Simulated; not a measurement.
# CaF₂: projected density of states

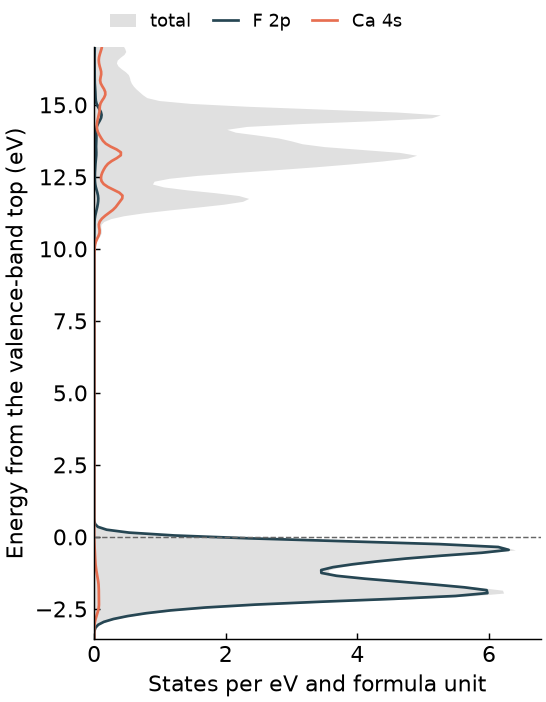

Fluorite (CaF₂), cubic, space group Fm3̄m (No. 225), a = 5.462 Å. Calculated with the PBE0 functional (a plane-wave cutoff of 420 eV and 8 × 8 × 8 k-points). The curves are smoothed (Gaussian, σ = 0.16 eV). Zero is the top of the valence band. Much of the empty weight without a curve is what the projection leaves unassigned; part of that should be Ca 3d, which it lacks.

At the top of the valence band, within 1 eV of its edge, the states are almost purely F 2p (98 %). The gap is 10.1 eV wide. The tallest filled peak in the plot stands near −0.4 eV and is nearly all F 2p (98 %). The upper valence band spans 2.9 eV and holds 12 electrons per formula unit.

Measured cost: 21 s on 2 threads of Intel Xeon Platinum 8259CL at 2.50GHz (Skylake/Cascade Lake), shared host (SCF and DOS, PBE0, CaF2, 3 atoms, k-mesh 8×8×8, cutoff 420 eV).
